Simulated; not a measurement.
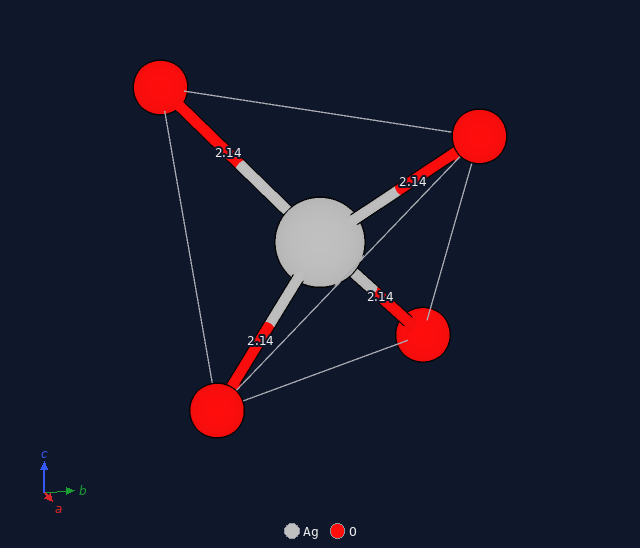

The AgO4 unit about Ag in AgO. Source: a calculation's input that goes back to an entry of the Crystallography Open Database (an earlier step may have relaxed or displaced it).

AgO, space group F-43m (No. 216), a = 4.949 Å, b = 4.949 Å, c = 4.949 Å, α = 90.00°, β = 90.00°, γ = 90.00°

```json
{"site": "Ag", "Wyckoff": "4a", "x": "0.0000", "y": "0.0000", "z": "0.0000"}
{"site": "O", "Wyckoff": "4c", "x": "0.2500", "y": "0.2500", "z": "0.2500"}
```

Question: Compute the usual distortion measures of this polyhedron.

Answer: It is closest to the tetrahedron.

```json
{"measure": "mean bond length", "value": "2.143 Å"}
{"measure": "bond-length distortion index (Baur)", "value": "0.000"}
{"measure": "effective coordination number (Hoppe)", "value": "4.00"}
{"measure": "shape measure against the tetrahedron", "value": "0.00"}
{"measure": "shape measure against the see-saw", "value": "9.79"}
{"measure": "centre off the ligands' centroid by", "value": "0.00 Å"}
{"measure": "polyhedral volume", "value": "5.05 Å³"}
{"measure": "quadratic elongation", "value": "1.000"}
{"measure": "bond-angle variance", "value": "0.0 deg²"}
{"measure": "τ4", "value": "1.00"}
```

The PBEsol single point behind this (2 atoms in its input) was stopped at its time limit after 18 s of wall time on one thread (processor not recorded). The program was a development build.
